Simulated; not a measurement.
# C2H6BrNSi: a spread of methods and bases, part 2 of 2

Gaussian basis; the settings change from run to run. Earlier steps stand in the parts before.

**8. wB97M-V/6-31G**

Options: density fitting with def2-universal-jkfit, a point charge of 2.00 e beside it.

in.yaml

```yaml
crystal:
  periodic: [false, false, false]
  atoms:
    - {symbol: C, position_ang: [-1.091657, -0.989265, 0.831525]}
    - {symbol: Si, position_ang: [0.489599, -0.208053, 0.268211]}
    - {symbol: Br, position_ang: [2.178850, -1.012950, 1.447428]}
    - {symbol: C, position_ang: [0.563070, 1.413921, -0.557559]}
    - {symbol: N, position_ang: [0.826063, 0.162459, -1.351456]}
    - {symbol: H, position_ang: [-1.244301, -0.824627, 1.899819]}
    - {symbol: H, position_ang: [-1.068965, -2.066816, 0.655011]}
    - {symbol: H, position_ang: [-1.930999, -0.557906, 0.281752]}
    - {symbol: H, position_ang: [-0.376814, 1.932032, -0.753179]}
    - {symbol: H, position_ang: [1.412195, 2.090738, -0.500465]}
    - {symbol: H, position_ang: [0.308459, 0.003569, -2.200587]}
basis:
  gaussian: {orbitals: 6-31G, fitting: {mean_field: def2-universal-jkfit}, point_charges: [{charge: 2.00, position_ang: [5.640, 0.259, 0.570]}]}
hamiltonian: {xc: {name: wB97M-V}}
output: {forces: true}
```

On the command line:

```bash
> dft run in.yaml --threads 4 --pin off --events-out ev --progress --plain --max-ram 10444MiB
```

What it wrote:

```text
Functional definition: wB97M-V
  name "wB97M-V"
  cite "Mardirossian & Head-Gordon, J. Chem. Phys. 144, 214110 (2016) doi:10.1063/1.4952647"
  cite "Becke, J. Chem. Phys. 107, 8554 (1997) doi:10.1063/1.475007"
  cite "Vydrov & Van Voorhis, J. Chem. Phys. 133, 244103 (2010) doi:10.1063/1.3521275"
  # Of w^i u^j: cxij and so on, Table III.
  parameter omega = 0.3/bohr
  parameter cx = 0.15
  parameter cx01 = 1.007
  parameter cx10 = 0.259
  parameter css00 = 0.443
  parameter css04 = -1.437
  parameter css10 = -4.535
  parameter css20 = -3.390
  parameter css43 = 4.278
  parameter cos00 = 1.000
  parameter cos10 = 1.358
  parameter cos20 = 2.924
  parameter cos21 = -8.812
  parameter cos60 = -1.390
  parameter cos61 = 9.142
  parameter b = 6.0
  parameter c = 0.01
  gx(w, u) = 1 - cx + cx01*u + cx10*w
  gss(w, u) = css00 + css04*u^4 + css10*w + css20*w^2 + css43*w^4*u^3
  gos(w, u) = cos00 + cos10*w + (cos20 + cos21*u)*w^2 + (cos60 + cos61*u)*w^6
  exchange = spin_sum(e_x_unif_sr(omega)*gx(b97_w, b97_u_x)) + cx*exact_x_sr(omega) + exact_x_lr(omega)
  correlation = spin_sum(e_c_pw_mod_same_spin*gss(b97_w, b97_u_same))
      + integral(e_c_pw_mod_opposite_spin*gos(b97_w_opposite, b97_u_opposite)) + vv10(b, c)
729 factors; integrals over basis functions are off by at most 4.2e-2 eV
729 factors; integrals over basis functions are off by at most 3.1e-7 eV
mean field evaluation 1: about -81563.4889 eV, gradient 4.6e1 eV
mean field evaluation 2: about -81564.2046 eV, gradient 4.5e1 eV
mean field evaluation 4: about -81568.5124 eV, gradient 1.6e0 eV
mean field evaluation 8: about -81568.5242 eV, gradient 1.3e-1 eV
mean field evaluation 16: about -81568.5243 eV, gradient 5.0e-5 eV
mean field -81568.52429321 eV, -2997.5879786441 hartree, gradient 5.0e-5 eV, S^2 0.000000; 0 other end points of the search recorded, 0 dependent functions left out
the calculation of the forces begins
reference -81568.52433093 eV, -2997.5879800300 hartree; 37, 37 occupied and 44, 44 virtual orbitals, 729 factors
Total energy: -81568.52433093 eV, -2997.5879800300 hartree
Atom 0 at    -1.091657    -0.989265     0.831525 Å, force    -0.002697    -0.361461     0.328038 eV/Å
Atom 1 at     0.489599    -0.208053     0.268211 Å, force    -2.461951    -0.396487     0.952500 eV/Å
Atom 2 at     2.178850    -1.012950     1.447428 Å, force     2.407930    -0.411606     0.863451 eV/Å
Atom 3 at     0.563070     1.413921    -0.557559 Å, force     0.322722     1.368385    -0.231946 eV/Å
Atom 4 at     0.826063     0.162459    -1.351456 Å, force     0.536727     0.210108    -1.815095 eV/Å
Atom 5 at    -1.244301    -0.824627     1.899819 Å, force    -0.100015    -0.000762     0.056839 eV/Å
Atom 6 at    -1.068965    -2.066816     0.655011 Å, force    -0.111532    -0.076792     0.006707 eV/Å
Atom 7 at    -1.930999    -0.557906     0.281752 Å, force    -0.011288     0.050424    -0.034588 eV/Å
Atom 8 at    -0.376814     1.932032    -0.753179 Å, force     0.054597     0.038495     0.079718 eV/Å
Atom 9 at     1.412195     2.090738    -0.500465 Å, force    -0.090558     0.108754     0.035713 eV/Å
Atom 10 at     0.308459     0.003569    -2.200587 Å, force     0.174331    -0.240218    -0.347858 eV/Å
Dipole moment:    -1.515480     0.132767    -0.290037 e Å
```

It took 4.8 s on 4 threads of Arm Neoverse V1, shared host; peak memory 0.33 GiB.

Largest force 2.669 eV/Å, dipole 7.44 D.

**9. RPBE/x2c-TZVPPall**

Set apart from the defaults: atoms shaken by 0.08 Å, D4 dispersion.

in.yaml

```yaml
crystal:
  periodic: [false, false, false]
  atoms:
    - {symbol: C, position_ang: [-1.182281, -0.989560, 0.815616]}
    - {symbol: Si, position_ang: [0.451255, -0.283635, 0.325073]}
    - {symbol: Br, position_ang: [2.208801, -0.951102, 1.499719]}
    - {symbol: C, position_ang: [0.493698, 1.193258, -0.556184]}
    - {symbol: N, position_ang: [0.875733, 0.155688, -1.316055]}
    - {symbol: H, position_ang: [-1.177172, -0.818210, 1.846453]}
    - {symbol: H, position_ang: [-1.187174, -2.081402, 0.627768]}
    - {symbol: H, position_ang: [-1.942039, -0.633703, 0.213863]}
    - {symbol: H, position_ang: [-0.505166, 2.040151, -0.766966]}
    - {symbol: H, position_ang: [1.447377, 2.079075, -0.527517]}
    - {symbol: H, position_ang: [0.266858, -0.033115, -2.103518]}
basis:
  gaussian: {orbitals: x2c-TZVPPall}
hamiltonian: {xc: {name: RPBE}, dispersion: d4}
output: {forces: true}
```

Same command.

What it wrote:

```text
Functional definition: RPBE
  name "RPBE"
  cite "Hammer, Hansen & Nørskov, Phys. Rev. B 59, 7413 (1999) doi:10.1103/PhysRevB.59.7413"
  cite "Perdew, Burke & Ernzerhof, Phys. Rev. Lett. 77, 3865 (1996) doi:10.1103/PhysRevLett.77.3865"
  parameter kappa = 0.804
  parameter beta = 0.06672455060314922
  exchange = rpbe_x(kappa = kappa, mu = beta*pi^2/3)
  correlation = pbe_c(beta = beta)
1549 factors; their error is unknown
mean field evaluation 1: about -82453.2987 eV, gradient 1.0e2 eV
mean field evaluation 2: about -82337.3561 eV, gradient 2.0e2 eV
mean field evaluation 4: about -82473.8785 eV, gradient 2.6e1 eV
mean field evaluation 8: about -82475.2898 eV, gradient 3.7e-1 eV
mean field evaluation 16: about -82475.2556 eV, gradient 8.8e-3 eV
mean field -82475.25561022 eV, -3030.9097399396 hartree, gradient 3.6e-5 eV, S^2 0.000000; 0 other end points of the search recorded, 0 dependent functions left out
the calculation of the forces begins
reference -82475.25565237 eV, -3030.9097414885 hartree; 37, 37 occupied and 230, 230 virtual orbitals, 1549 factors
Total energy: -82476.20178843 eV, -3030.9445113472 hartree
Relativity: scalar
Atom 0 at    -1.182281    -0.989560     0.815616 Å, force     2.310532    -2.348227    -0.798586 eV/Å
Atom 1 at     0.451255    -0.283635     0.325073 Å, force     0.322134    -1.686701     0.838242 eV/Å
Atom 2 at     2.208801    -0.951102     1.499719 Å, force    -0.085334    -0.144690     0.119651 eV/Å
Atom 3 at     0.493698     1.193258    -0.556184 Å, force     0.085588    11.359156     1.119341 eV/Å
Atom 4 at     0.875733     0.155688    -1.316055 Å, force     0.058799    -4.079405    -2.929179 eV/Å
Atom 5 at    -1.177172    -0.818210     1.846453 Å, force    -0.881084     0.349707     1.913957 eV/Å
Atom 6 at    -1.187174    -2.081402     0.627768 Å, force     0.152715     0.093315     0.323785 eV/Å
Atom 7 at    -1.942039    -0.633703     0.213863 Å, force    -1.901343     1.419262    -0.912551 eV/Å
Atom 8 at    -0.505166     2.040151    -0.766966 Å, force     2.066872    -2.633598     0.313448 eV/Å
Atom 9 at     1.447377     2.079075    -0.527517 Å, force    -2.250172    -1.867191     0.501079 eV/Å
Atom 10 at     0.266858    -0.033115    -2.103518 Å, force     0.121293    -0.461629    -0.489188 eV/Å
Dipole moment:    -0.541037    -0.184829    -0.032907 e Å
```

Wall time 3.8 s (4 threads of Arm Neoverse V1, shared host); peak memory 0.41 GiB.

Largest force 11.414 eV/Å, dipole 2.75 D.

**10. r2SCAN/cc-pVDZ**

This run has atoms shaken by 0.08 Å, D3(BJ) dispersion.

in.yaml

```yaml
crystal:
  periodic: [false, false, false]
  atoms:
    - {symbol: C, position_ang: [-0.972680, -0.967519, 0.823824]}
    - {symbol: Si, position_ang: [0.579871, -0.316469, 0.168439]}
    - {symbol: Br, position_ang: [2.107722, -1.025638, 1.325092]}
    - {symbol: C, position_ang: [0.591158, 1.306063, -0.518357]}
    - {symbol: N, position_ang: [0.886774, 0.233660, -1.385771]}
    - {symbol: H, position_ang: [-1.317297, -0.834445, 1.895314]}
    - {symbol: H, position_ang: [-1.149928, -2.042250, 0.594896]}
    - {symbol: H, position_ang: [-2.056050, -0.656677, 0.304792]}
    - {symbol: H, position_ang: [-0.324236, 1.883329, -0.777249]}
    - {symbol: H, position_ang: [1.286011, 2.096497, -0.415894]}
    - {symbol: H, position_ang: [0.197850, -0.049147, -2.199911]}
basis:
  gaussian: {orbitals: cc-pVDZ}
hamiltonian: {xc: {name: r2SCAN}, dispersion: d3bj}
output: {forces: true}
```

Launched as before.

What it wrote:

```text
Warning: the engine holds no damping parameters fitted to this dispersion correction and functional, so the run takes those fitted to r2scan beside the three-body term, which d3bj leaves out (hamiltonian.dispersion, under Limitations)
Functional definition: r2SCAN
  name "r2SCAN"
  cite "Furness, Kaplan, Ning, Perdew & Sun, J. Phys. Chem. Lett. 11, 8208 (2020) doi:10.1021/acs.jpclett.0c02405"
  cite "Furness, Kaplan, Ning, Perdew & Sun, J. Phys. Chem. Lett. 11, 9248 (2020) doi:10.1021/acs.jpclett.0c03077"
  parent r2scan
  parameter k0 = 0.174
  parameter k1 = 0.065
  parameter a1 = 4.9479
  exchange = r2scan_x(k0 = k0, k1 = k1, a1 = a1)
  correlation = r2scan_c
1504 factors; their error is unknown
mean field evaluation 1: about -81567.8033 eV, gradient 7.4e1 eV
mean field evaluation 2: about -81536.7940 eV, gradient 1.3e2 eV
mean field evaluation 4: about -81580.7571 eV, gradient 1.0e1 eV
mean field evaluation 8: about -81581.0053 eV, gradient 1.9e-1 eV
mean field evaluation 16: about -81580.9589 eV, gradient 4.2e-4 eV
mean field -81580.95891601 eV, -2998.0449426032 hartree, gradient 5.2e-5 eV, S^2 0.000000; 0 other end points of the search recorded, 0 dependent functions left out
the calculation of the forces begins
reference -81580.95892604 eV, -2998.0449429719 hartree; 37, 37 occupied and 80, 80 virtual orbitals, 1504 factors
Total energy: -81581.03838341 eV, -2998.0478629762 hartree
Atom 0 at    -0.972680    -0.967519     0.823824 Å, force    -5.573826    -0.832545    -0.477406 eV/Å
Atom 1 at     0.579871    -0.316469     0.168439 Å, force    -2.748153     0.498752     0.630400 eV/Å
Atom 2 at     2.107722    -1.025638     1.325092 Å, force     3.284882    -1.554592     2.189574 eV/Å
Atom 3 at     0.591158     1.306063    -0.518357 Å, force    -2.467328     3.538567     0.086558 eV/Å
Atom 4 at     0.886774     0.233660    -1.385771 Å, force    -0.386429    -3.028352    -5.313312 eV/Å
Atom 5 at    -1.317297    -0.834445     1.895314 Å, force     1.119930    -0.015638    -0.679528 eV/Å
Atom 6 at    -1.149928    -2.042250     0.594896 Å, force     0.696475    -0.114661     0.410116 eV/Å
Atom 7 at    -2.056050    -0.656677     0.304792 Å, force     2.840755     0.127966     0.658597 eV/Å
Atom 8 at    -0.324236     1.883329    -0.777249 Å, force    -0.384265    -0.499975     0.499258 eV/Å
Atom 9 at     1.286011     2.096497    -0.415894 Å, force     1.873507     0.757575     0.101383 eV/Å
Atom 10 at     0.197850    -0.049147    -2.199911 Å, force     1.744453     1.122903     1.894360 eV/Å
Dipole moment:    -0.469621    -0.113858    -0.047078 e Å
```

Wall time 3.8 s (4 threads of Arm Neoverse V1, shared host).

Largest force 6.128 eV/Å, dipole 2.33 D.

**11. The runs in one table**

```tsv
level	charge	multiplicity	geometry	functions	energy (eV)	time
B3LYP5/def2-TZVP	0	1	relaxed	214	-81582.038	4.8 s
B3LYP/x2c-TZVPPall	0	1	relaxed	267	-82482.733	31 s
RPBE/6-31G*	0	1	relaxed	111	-81574.568	1.2 s
B3LYP5/aug-pcseg-2	0	1	relaxed	385	-81583.663	12 s
BHLYP/def2-TZVPP	0	1	scaled	267	-81585.901	7 s
HSE06/cc-pVTZ	0	1	relaxed	251	-81573.841	10 s
wB97M-V/6-31G	0	1	relaxed, point charge	81	-81568.524	4.8 s
RPBE/x2c-TZVPPall	0	1	shaken	267	-82476.202	3.8 s
r2SCAN/cc-pVDZ	0	1	shaken	117	-81581.038	3.8 s
```

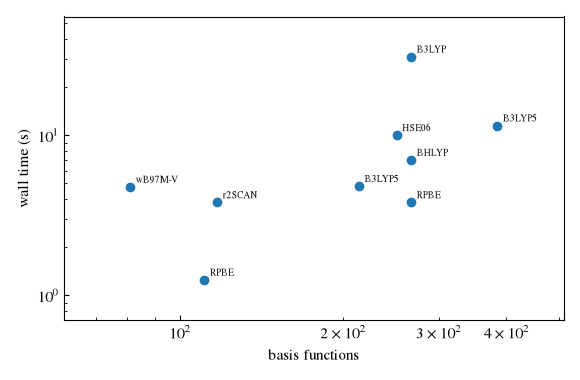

Wall time against the number of basis functions (shared host).

**12. Summary of results**

The summary covers parts 1 to 2.

| quantity | value |
| --- | --- |
| runs | 9 |
| quickest | RPBE/6-31G*, 1.2 s |
| slowest | B3LYP/x2c-TZVPPall, 31 s |
| spread of total energies, same state and geometry | 908.9 eV |

B3LYP/x2c-TZVPPall took 25 times as long as RPBE/6-31G*. The jobs differ in tasks and options as well as level. The totals spread over 909 eV; they can't be compared across methods or bases. Some of these runs are scalar-relativistic and others not, which shifts the totals of all-electron atoms past neon by several eV an atom and more; core potentials, where a basis has them, take the core out of the total altogether. At the PBE0-D4/def2-TZVP geometry and in the same state, the sound runs without point charges leave forces up to 0.40 eV/Å (B3LYP/x2c-TZVPPall), against 11.4 eV/Å where the atoms were moved.
